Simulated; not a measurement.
# Relaxation around an O vacancy in Li₂O

An O vacancy in Li₂O, a crystal with space group Fm3̄m: charge state +2, in a supercell of 80 atoms. The atoms were relaxed with PBEsol.

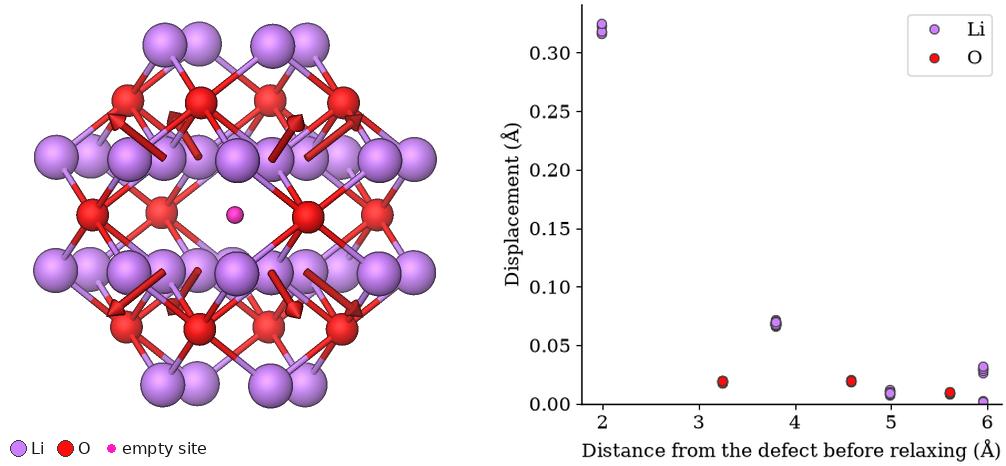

Left: the surroundings of the defect before relaxing, with arrows 5 times as long as the displacements. Right: how far each atom moves.

The nearest neighbours of the empty site are eight Li. Their distance from it grows from 1.98 to 2.30 Å on average. The largest displacement is 0.32 Å; beyond 4.9 Å, half the shortest distance between a defect and its periodic image, no atom moves by more than 0.04 Å.

The run (relaxation of atoms, PBEsol, Li27O13, 80 atoms, charge +2, k-mesh 1×1×1, cutoff 420 eV) took 41 s on 4 threads of Arm Neoverse V1, shared host.
